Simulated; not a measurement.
## Molecular dynamics, with input and output: MoHCl3OF2

MoHCl3OF2, computed with RKS BLYP-d4/def2-SVP.

The geometry comes from this level: PBE0-D4/def2-TZVP. Figures and captions count atoms from 1; the log counts them from 0 in places.

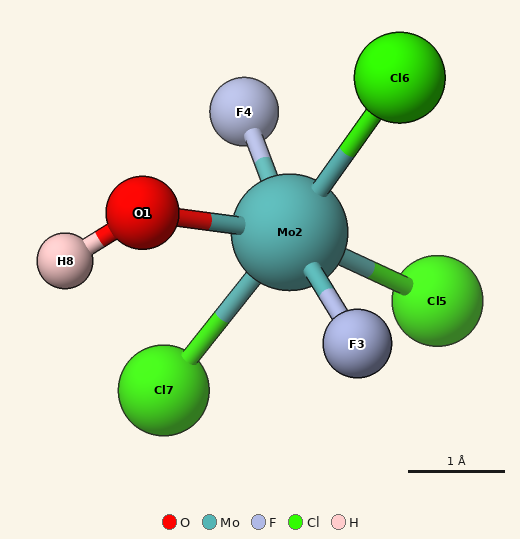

Figure 1. The starting structure (ball-and-stick view, seen at a tilt; atoms are numbered from 1 in the order of the input). Sticks mark near contacts.

## The input
```yaml
crystal:
  periodic: [false, false, false]
  atoms:
    - {symbol: O, position_ang: [-0.330643, -1.463351, 0.508332]}
    - {symbol: Mo, position_ang: [-0.084861, 0.288223, 0.043273]}
    - {symbol: F, position_ang: [1.129273, 0.578292, 1.388260]}
    - {symbol: F, position_ang: [-1.389295, 0.232268, -1.246129]}
    - {symbol: Cl, position_ang: [0.669800, 2.185236, -0.927388]}
    - {symbol: Cl, position_ang: [-1.652520, 1.136282, 1.430667]}
    - {symbol: Cl, position_ang: [1.514488, -0.730047, -1.351899]}
    - {symbol: H, position_ang: [0.143757, -2.226894, 0.154884]}
basis:
  gaussian: {orbitals: def2-SVP}
hamiltonian: {xc: {name: BLYP}, dispersion: d4}
md: {timestep: 0.5 fs, n_steps: 30, ensemble: nvt_langevin, temperature: 500, initial_velocities: maxwell_boltzmann, friction: 0.01, seed: 879}
```

Run on 4 threads of Arm Neoverse V1, 23 GiB of memory available, shared host.

Launched with:
```bash
dft run in.yaml --threads 4 --pin off --events-out ev --progress --plain --max-ram 11315MiB
```

## What the program printed
```
Functional definition: BLYP
  name "BLYP"
  cite "Becke, Phys. Rev. A 38, 3098 (1988) doi:10.1103/PhysRevA.38.3098"
  cite "Lee, Yang & Parr, Phys. Rev. B 37, 785 (1988) doi:10.1103/PhysRevB.37.785"
  parameter beta = 0.0042
  parameter a = 0.04918
  parameter b = 0.132
  parameter c = 0.2533
  parameter d = 0.349
  exchange = b88_x(beta = beta)
  correlation = lyp_c(a = a, b = b, c = c, d = d)
1385 factors; their error is unknown
mean field evaluation 1: about -46894.7273 eV, gradient 8.4e1 eV
mean field evaluation 2: about -46614.0333 eV, gradient 3.2e2 eV
mean field evaluation 4: about -46894.7086 eV, gradient 8.0e1 eV
mean field evaluation 8: about -46907.5817 eV, gradient 3.6e0 eV
mean field evaluation 16: about -46907.5550 eV, gradient 2.4e-3 eV
mean field -46907.55501731 eV, -1723.8208518034 hartree, gradient 3.1e-5 eV, S^2 0.000000; 0 other end points of the search recorded, 0 dependent functions left out
the calculation of the forces begins
reference -46907.55544752 eV, -1723.8208676131 hartree; 46, 46 occupied and 86, 86 virtual orbitals, 1385 factors
md step     0: t =     0.00 fs  T =   437.5 K  F+E_penalty+E_count = -46908.27979915 eV  E_kin = 0.452410 eV  (35 SCF iters)
these checks for a lower state are left out or cut short: starts, cluster_reference, orbital_swaps, neighbouring_geometries, increment
1385 factors; their error is unknown
mean field -46907.54270910 eV, -1723.8203994849 hartree, gradient 1.2e-5 eV, S^2 0.000000; 0 other end points of the search recorded, 0 dependent functions left out
the calculation of the forces begins
reference -46907.54313920 eV, -1723.8204152908 hartree; 46, 46 occupied and 86, 86 virtual orbitals, 1385 factors
md step     1: t =     0.50 fs  T =   472.7 K  F+E_penalty+E_count = -46908.26797583 eV  E_kin = 0.488823 eV  (37 SCF iters, 5 dispersion substeps)
[... from here on the SCF iterations and repeated set-up lines of each step are left out, up to the last step ...]
md step     2: t =     1.00 fs  T =   453.4 K  F+E_penalty+E_count = -46908.25801569 eV  E_kin = 0.468868 eV  (37 SCF iters, 5 dispersion substeps)
md step     3: t =     1.50 fs  T =   416.1 K  F+E_penalty+E_count = -46908.25227706 eV  E_kin = 0.430244 eV  (38 SCF iters, 5 dispersion substeps)
md step     4: t =     2.00 fs  T =   422.4 K  F+E_penalty+E_count = -46908.25041022 eV  E_kin = 0.436801 eV  (38 SCF iters, 5 dispersion substeps)
md step     5: t =     2.50 fs  T =   393.9 K  F+E_penalty+E_count = -46908.24910054 eV  E_kin = 0.407374 eV  (38 SCF iters, 5 dispersion substeps)
md step     6: t =     3.00 fs  T =   375.9 K  F+E_penalty+E_count = -46908.24442740 eV  E_kin = 0.388730 eV  (37 SCF iters, 5 dispersion substeps)
md step     7: t =     3.50 fs  T =   356.4 K  F+E_penalty+E_count = -46908.23478544 eV  E_kin = 0.368506 eV  (37 SCF iters, 5 dispersion substeps)
md step     8: t =     4.00 fs  T =   342.2 K  F+E_penalty+E_count = -46908.22197263 eV  E_kin = 0.353817 eV  (38 SCF iters, 5 dispersion substeps)
md step     9: t =     4.50 fs  T =   334.2 K  F+E_penalty+E_count = -46908.20806145 eV  E_kin = 0.345573 eV  (38 SCF iters, 5 dispersion substeps)
md step    10: t =     5.00 fs  T =   321.5 K  F+E_penalty+E_count = -46908.19535883 eV  E_kin = 0.332470 eV  (37 SCF iters, 5 dispersion substeps)
md step    11: t =     5.50 fs  T =   336.5 K  F+E_penalty+E_count = -46908.18541451 eV  E_kin = 0.347998 eV  (37 SCF iters, 5 dispersion substeps)
md step    12: t =     6.00 fs  T =   343.8 K  F+E_penalty+E_count = -46908.17858881 eV  E_kin = 0.355507 eV  (38 SCF iters, 5 dispersion substeps)
md step    13: t =     6.50 fs  T =   353.9 K  F+E_penalty+E_count = -46908.17420775 eV  E_kin = 0.365934 eV  (38 SCF iters, 5 dispersion substeps)
md step    14: t =     7.00 fs  T =   351.1 K  F+E_penalty+E_count = -46908.17052442 eV  E_kin = 0.363065 eV  (38 SCF iters, 5 dispersion substeps)
md step    15: t =     7.50 fs  T =   330.2 K  F+E_penalty+E_count = -46908.16598587 eV  E_kin = 0.341467 eV  (36 SCF iters, 5 dispersion substeps)
md step    16: t =     8.00 fs  T =   304.0 K  F+E_penalty+E_count = -46908.15970452 eV  E_kin = 0.314337 eV  (36 SCF iters, 5 dispersion substeps)
md step    17: t =     8.50 fs  T =   318.2 K  F+E_penalty+E_count = -46908.15064471 eV  E_kin = 0.329070 eV  (38 SCF iters, 5 dispersion substeps)
md step    18: t =     9.00 fs  T =   305.9 K  F+E_penalty+E_count = -46908.13903948 eV  E_kin = 0.316320 eV  (38 SCF iters, 5 dispersion substeps)
md step    19: t =     9.50 fs  T =   305.1 K  F+E_penalty+E_count = -46908.13054523 eV  E_kin = 0.315527 eV  (36 SCF iters, 5 dispersion substeps)
md step    20: t =    10.00 fs  T =   292.9 K  F+E_penalty+E_count = -46908.12809957 eV  E_kin = 0.302921 eV  (37 SCF iters, 5 dispersion substeps)
md step    21: t =    10.50 fs  T =   287.0 K  F+E_penalty+E_count = -46908.13163385 eV  E_kin = 0.296824 eV  (37 SCF iters, 5 dispersion substeps)
md step    22: t =    11.00 fs  T =   275.2 K  F+E_penalty+E_count = -46908.13938089 eV  E_kin = 0.284607 eV  (38 SCF iters, 5 dispersion substeps)
md step    23: t =    11.50 fs  T =   296.8 K  F+E_penalty+E_count = -46908.14714002 eV  E_kin = 0.306866 eV  (37 SCF iters, 5 dispersion substeps)
md step    24: t =    12.00 fs  T =   325.8 K  F+E_penalty+E_count = -46908.15236916 eV  E_kin = 0.336934 eV  (37 SCF iters, 5 dispersion substeps)
md step    25: t =    12.50 fs  T =   324.0 K  F+E_penalty+E_count = -46908.15505113 eV  E_kin = 0.335080 eV  (36 SCF iters, 5 dispersion substeps)
md step    26: t =    13.00 fs  T =   348.8 K  F+E_penalty+E_count = -46908.15500936 eV  E_kin = 0.360700 eV  (38 SCF iters, 5 dispersion substeps)
md step    27: t =    13.50 fs  T =   346.3 K  F+E_penalty+E_count = -46908.15339202 eV  E_kin = 0.358051 eV  (37 SCF iters, 5 dispersion substeps)
md step    28: t =    14.00 fs  T =   351.8 K  F+E_penalty+E_count = -46908.15386458 eV  E_kin = 0.363790 eV  (38 SCF iters, 5 dispersion substeps)
md step    29: t =    14.50 fs  T =   358.3 K  F+E_penalty+E_count = -46908.15829748 eV  E_kin = 0.370473 eV  (37 SCF iters, 5 dispersion substeps)
these checks for a lower state are left out or cut short: starts, cluster_reference, orbital_swaps, neighbouring_geometries, increment
1385 factors; their error is unknown
mean field evaluation 256: about -46907.4489 eV, gradient 4.4e-5 eV
mean field -46907.44891067 eV, -1723.8169524561 hartree, gradient 2.5e-5 eV, S^2 0.000000; 0 other end points of the search recorded, 0 dependent functions left out
the calculation of the forces begins
reference -46907.44934231 eV, -1723.8169683187 hartree; 46, 46 occupied and 86, 86 virtual orbitals, 1385 factors
1385 factors; their error is unknown
mean field evaluation 288: about -46902.0213 eV, gradient 1.3e1 eV
mean field -46907.44891067 eV, -1723.8169524561 hartree, gradient 2.6e-5 eV, S^2 0.000000; 2 other end points of the search recorded, 0 dependent functions left out
the calculation of the forces begins
reference -46907.44934231 eV, -1723.8169683187 hartree; 46, 46 occupied and 86, 86 virtual orbitals, 1385 factors
md step    30: t =    15.00 fs  T =   387.9 K  F+E_penalty+E_count = -46908.16808237 eV  E_kin = 0.401122 eV  (57 SCF iters, 5 dispersion substeps)
```

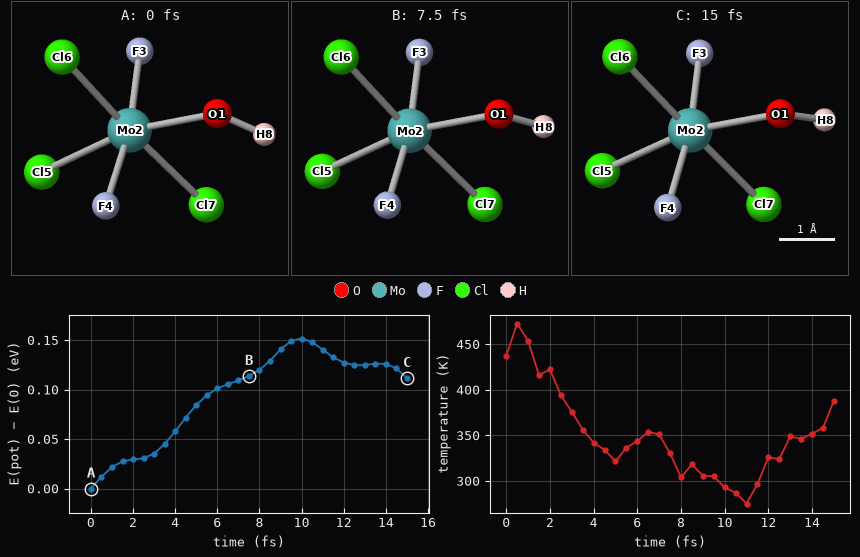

Figure 2. Frames of the molecular dynamics (ball-and-stick, seen at an oblique angle) above the curves, on which the letters mark them. The trajectory kept here has 31 frames over 15 fs. The temperature starts at 438 K, ranges from 275 to 473 K and averages 322 K over the second half. The potential energy ends 0.112 eV above its first value. After an unweighted best fit of the last frame on the first, the root-mean-square displacement is 0.13 Å, and H8 has moved furthest (0.25 Å).

```
Total energy: -46908.16851402 eV, -1723.8433973915 hartree
Atom 0 at    -0.450604    -1.543978     0.506837 Å, force     1.602710    -0.216689     0.104345 eV/Å
Atom 1 at    -0.099573     0.272638     0.046110 Å, force     0.417885    -0.338727     1.136731 eV/Å
Atom 2 at     1.201292     0.587023     1.371554 Å, force    -0.240609    -0.407490     0.256426 eV/Å
Atom 3 at    -1.316541     0.231798    -1.304234 Å, force    -1.142806    -0.053568    -1.011127 eV/Å
Atom 4 at     0.717415     2.164409    -0.875596 Å, force     0.220237     1.302407    -0.468874 eV/Å
Atom 5 at    -1.688916     1.193325     1.405033 Å, force    -0.324844     0.080458     0.338268 eV/Å
Atom 6 at     1.518643    -0.705142    -1.316173 Å, force     0.707027    -0.788787    -0.453768 eV/Å
Atom 7 at     0.369878    -2.134146     0.398320 Å, force    -1.239600     0.422396     0.097997 eV/Å
Dipole moment:    -0.004601    -0.230123     0.100391 e Å
```

## Trajectory as extended XYZ (Å, eV, eV/Å), 12 of the 31 frames kept, from step=0 to step=30
```
8
Properties=species:S:1:pos:R:3:forces:R:3 step=0 time_fs=0.0 energy=-46908.27980 temperature=437.5
O    -0.3306   -1.4634    0.5083   -0.6310  -0.6912   0.6939
Mo   -0.0849    0.2882    0.0433    0.1446   0.3637  -0.1854
F     1.1293    0.5783    1.3883    0.8480   0.1210   0.8966
F    -1.3893    0.2323   -1.2461   -0.8581  -0.1135  -0.8880
Cl    0.6698    2.1852   -0.9274    0.2953   1.0040  -0.4143
Cl   -1.6525    1.1363    1.4307   -0.7588   0.4013   0.6727
Cl    1.5145   -0.7300   -1.3519    0.5952  -0.4034  -0.5162
H     0.1438   -2.2269    0.1549    0.3648  -0.6819  -0.2592
8
Properties=species:S:1:pos:R:3:forces:R:3 step=3 time_fs=1.5 energy=-46908.25228 temperature=416.1
O    -0.3464   -1.4715    0.5054   -0.7678  -0.1974   0.7928
Mo   -0.0864    0.2876    0.0417    0.3072   0.2423   0.1716
F     1.1333    0.5792    1.3834    0.8197   0.0782   0.9146
F    -1.3735    0.2324   -1.2450   -1.1742  -0.0970  -1.1905
Cl    0.6761    2.1816   -0.9198    0.3191   1.0982  -0.4544
Cl   -1.6552    1.1385    1.4272   -0.7441   0.3787   0.6671
Cl    1.5130   -0.7263   -1.3487    0.6372  -0.4713  -0.5197
H     0.1853   -2.1987    0.1796    0.6028  -1.0317  -0.3814
8
Properties=species:S:1:pos:R:3:forces:R:3 step=5 time_fs=2.5 energy=-46908.24910 temperature=393.9
O    -0.3568   -1.4766    0.5037   -0.3176  -0.5930   0.5426
Mo   -0.0872    0.2873    0.0406    0.4393   0.1633   0.4509
F     1.1380    0.5809    1.3811    0.7573   0.0391   0.8791
F    -1.3645    0.2325   -1.2438   -1.3701  -0.0849  -1.3850
Cl    0.6803    2.1801   -0.9154    0.3308   1.1445  -0.4772
Cl   -1.6568    1.1399    1.4253   -0.7308   0.3658   0.6633
Cl    1.5121   -0.7240   -1.3465    0.6716  -0.5144  -0.5291
H     0.2219   -2.1927    0.1934    0.2195  -0.5205  -0.1447
8
Properties=species:S:1:pos:R:3:forces:R:3 step=8 time_fs=4.0 energy=-46908.22197 temperature=342.2
O    -0.3704   -1.4850    0.5027    0.6080  -1.2929   0.1314
Mo   -0.0887    0.2867    0.0394    0.6532   0.0340   0.8953
F     1.1459    0.5825    1.3792    0.6357  -0.0182   0.7956
F    -1.3524    0.2326   -1.2421   -1.6448  -0.0722  -1.6586
Cl    0.6863    2.1786   -0.9094    0.3390   1.1899  -0.4979
Cl   -1.6604    1.1429    1.4234   -0.6924   0.3391   0.6426
Cl    1.5109   -0.7203   -1.3437    0.7165  -0.5719  -0.5417
H     0.2776   -2.1910    0.2113   -0.6151   0.3922   0.2333
8
Properties=species:S:1:pos:R:3:forces:R:3 step=11 time_fs=5.5 energy=-46908.18541 temperature=336.5
O    -0.3822   -1.4949    0.5012    1.0444  -1.3227   0.0017
Mo   -0.0909    0.2862    0.0391    0.8678  -0.0853   1.3055
F     1.1551    0.5836    1.3774    0.4904  -0.0787   0.6957
F    -1.3416    0.2329   -1.2420   -1.8747  -0.0660  -1.8840
Cl    0.6911    2.1770   -0.9033    0.3401   1.2333  -0.5123
Cl   -1.6649    1.1475    1.4225   -0.6387   0.3017   0.6088
Cl    1.5103   -0.7165   -1.3410    0.7428  -0.6171  -0.5439
H     0.3156   -2.1781    0.2292   -0.9721   0.6348   0.3286
8
Properties=species:S:1:pos:R:3:forces:R:3 step=14 time_fs=7.0 energy=-46908.17052 temperature=351.1
O    -0.3937   -1.5056    0.4988    0.8393  -0.7339   0.1347
Mo   -0.0928    0.2854    0.0395    1.0185  -0.1790   1.6071
F     1.1641    0.5837    1.3764    0.3478  -0.1414   0.6032
F    -1.3320    0.2332   -1.2440   -2.0263  -0.0642  -2.0258
Cl    0.6959    2.1741   -0.8972    0.3376   1.2896  -0.5223
Cl   -1.6690    1.1533    1.4218   -0.5807   0.2604   0.5664
Cl    1.5105   -0.7132   -1.3367    0.7598  -0.6546  -0.5403
H     0.3354   -2.1489    0.2606   -0.6960   0.2229   0.1769
8
Properties=species:S:1:pos:R:3:forces:R:3 step=16 time_fs=8.0 energy=-46908.15970 temperature=304.0
O    -0.4014   -1.5124    0.4985    0.3688  -0.1109   0.2928
Mo   -0.0938    0.2847    0.0396    1.0885  -0.2112   1.7551
F     1.1695    0.5838    1.3761    0.2564  -0.1814   0.5429
F    -1.3265    0.2330   -1.2465   -2.0862  -0.0656  -2.0795
Cl    0.6986    2.1730   -0.8934    0.3306   1.3190  -0.5230
Cl   -1.6721    1.1578    1.4203   -0.5410   0.2322   0.5360
Cl    1.5105   -0.7114   -1.3338    0.7628  -0.6764  -0.5323
H     0.3380   -2.1244    0.2833   -0.1799  -0.3057   0.0080
8
Properties=species:S:1:pos:R:3:forces:R:3 step=19 time_fs=9.5 energy=-46908.13054 temperature=305.1
O    -0.4134   -1.5211    0.5005   -0.4052   0.7478   0.4771
Mo   -0.0956    0.2832    0.0407    1.1048  -0.2377   1.8193
F     1.1759    0.5838    1.3757    0.1475  -0.2333   0.4745
F    -1.3195    0.2324   -1.2535   -2.0734  -0.0683  -2.0528
Cl    0.7019    2.1720   -0.8885    0.3135   1.3416  -0.5130
Cl   -1.6761    1.1650    1.4173   -0.4959   0.1972   0.4958
Cl    1.5112   -0.7092   -1.3301    0.7489  -0.7038  -0.5044
H     0.3371   -2.0925    0.3170    0.6598  -1.0437  -0.1966
8
Properties=species:S:1:pos:R:3:forces:R:3 step=22 time_fs=11.0 energy=-46908.13938 temperature=275.2
O    -0.4262   -1.5265    0.5025   -0.0522   0.6217   0.3747
Mo   -0.0972    0.2809    0.0417    1.0118  -0.2353   1.7600
F     1.1830    0.5844    1.3746    0.0344  -0.2832   0.4018
F    -1.3154    0.2328   -1.2643   -1.9357  -0.0675  -1.8947
Cl    0.7050    2.1705   -0.8857    0.2949   1.3438  -0.4982
Cl   -1.6801    1.1728    1.4146   -0.4451   0.1654   0.4492
Cl    1.5124   -0.7076   -1.3268    0.7392  -0.7322  -0.4838
H     0.3472   -2.0891    0.3472    0.3527  -0.8128  -0.1090
8
Properties=species:S:1:pos:R:3:forces:R:3 step=25 time_fs=12.5 energy=-46908.15505 temperature=324.0
O    -0.4370   -1.5316    0.5039    0.9514   0.0124   0.1958
Mo   -0.0983    0.2780    0.0430    0.8261  -0.2555   1.5972
F     1.1893    0.5858    1.3735   -0.0630  -0.3303   0.3443
F    -1.3131    0.2317   -1.2780   -1.7048  -0.0607  -1.6330
Cl    0.7088    2.1681   -0.8832    0.2748   1.3343  -0.4884
Cl   -1.6832    1.1811    1.4118   -0.3989   0.1340   0.4010
Cl    1.5146   -0.7067   -1.3233    0.7361  -0.7559  -0.4706
H     0.3667   -2.1048    0.3701   -0.6216  -0.0783   0.0538
8
Properties=species:S:1:pos:R:3:forces:R:3 step=27 time_fs=13.5 energy=-46908.15339 temperature=346.3
O    -0.4433   -1.5359    0.5050    1.5017  -0.2936   0.1109
Mo   -0.0990    0.2758    0.0442    0.6680  -0.2857   1.4410
F     1.1943    0.5864    1.3727   -0.1360  -0.3616   0.3053
F    -1.3138    0.2313   -1.2880   -1.4940  -0.0550  -1.4016
Cl    0.7122    2.1665   -0.8803    0.2559   1.3219  -0.4834
Cl   -1.6852    1.1860    1.4095   -0.3703   0.1136   0.3754
Cl    1.5162   -0.7062   -1.3202    0.7314  -0.7724  -0.4673
H     0.3758   -2.1196    0.3791   -1.1567   0.3329   0.1198
8
Properties=species:S:1:pos:R:3:forces:R:3 step=30 time_fs=15.0 energy=-46908.16808 temperature=387.9
O    -0.4506   -1.5440    0.5068    1.6027  -0.2167   0.1043
Mo   -0.0996    0.2726    0.0461    0.4179  -0.3387   1.1367
F     1.2013    0.5870    1.3716   -0.2406  -0.4075   0.2564
F    -1.3165    0.2318   -1.3042   -1.1428  -0.0536  -1.0111
Cl    0.7174    2.1644   -0.8756    0.2202   1.3024  -0.4689
Cl   -1.6889    1.1933    1.4050   -0.3248   0.0805   0.3383
Cl    1.5186   -0.7051   -1.3162    0.7070  -0.7888  -0.4538
H     0.3699   -2.1341    0.3983   -1.2396   0.4224   0.0980
```

## Summary

- outcome: finished
- mean temperature over the second half: 322 K
- trajectory: 30 steps, 15 fs
- ensemble: nvt_langevin
- temperature in the input: 500 K
- time step: 0.5 fs
- potential energy (last step): −46908.1685 eV
- mean-field energy (last step): −46907.4493 eV
- dispersion energy (last step): −0.7192 eV
- SCF solution under orbital rotations (last step): stable
- largest force (length of the vector) (last step): 1.621 eV/Å
- dipole moment (last step): 1.21 D
- wall time: 81 s (CPU time 5.2 min)
- peak memory: 0.62 GiB

So short a trajectory is not equilibrated. The logged temperature at the start can lie below the typed one, since it is counted over all degrees of freedom. The mean temperature stays far from the 500 K of the thermostat over the second half: the run isn't equilibrated.
